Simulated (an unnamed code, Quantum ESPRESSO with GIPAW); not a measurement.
# Second-order quadrupolar lines: ¹⁷O in K₂CO₃

K₂CO₃, monoclinic, space group C2/c (No. 15). Shieldings were computed by the GIPAW method with PBEsol in Quantum ESPRESSO, after the atoms had been relaxed in the given cell. The field gradients at the nuclei come from a PBEsol calculation by the unnamed code on the same atoms. ¹⁷O has spin 5/2. Drawn is its central transition under fast spinning, to second order in the quadrupolar coupling, with 3.8 ppm of broadening; dotted lines mark the isotropic shifts.

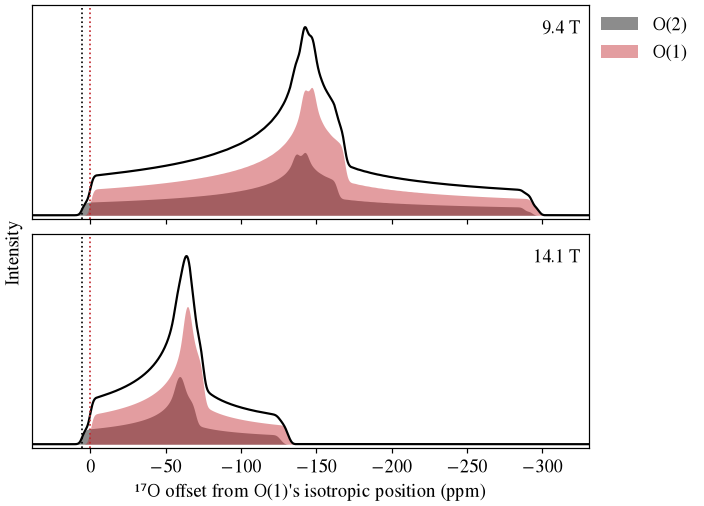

| site | neighbours | atoms in the computed cell | offset (ppm) | C_Q (MHz) | η |
| --- | --- | --- | --- | --- | --- |
| O(2) | one C and four K at 1.30 to 2.86 Å | 2 | 5.3 | 7.13 | 0.96 |
| O(1) | one C and five K at 1.30 to 3.31 Å | 4 | 0.0 | 7.12 | 0.96 |

The steps and horns of the line aren't separate sites; they belong to crystallites turned differently against the field. The second-order effect pulls the line to the right of its isotropic position, the centre of gravity of O(2) by 135.3 ppm at 9.4 T and by 60.1 ppm at 14.1 T. In ppm it falls with the square of the field, so the width shrinks by the same factor, 2.2.

Measured cost of this study's runs, whether or not they are used above (PBEsol, K2CO3, 12 atoms, k-mesh 5×5×4), on shared hosts:

| program | run | cutoff | hardware | wall time |
| --- | --- | --- | --- | --- |
| unnamed code | SCF and fields at the nuclei | 420 eV | 8 threads of Arm Neoverse N1 | 4.3 s |

Each time is that of one step. Some steps read the files of earlier runs, which need not all be listed here.

[This study's Quantum ESPRESSO runs used a patched development version (8.0dev).]
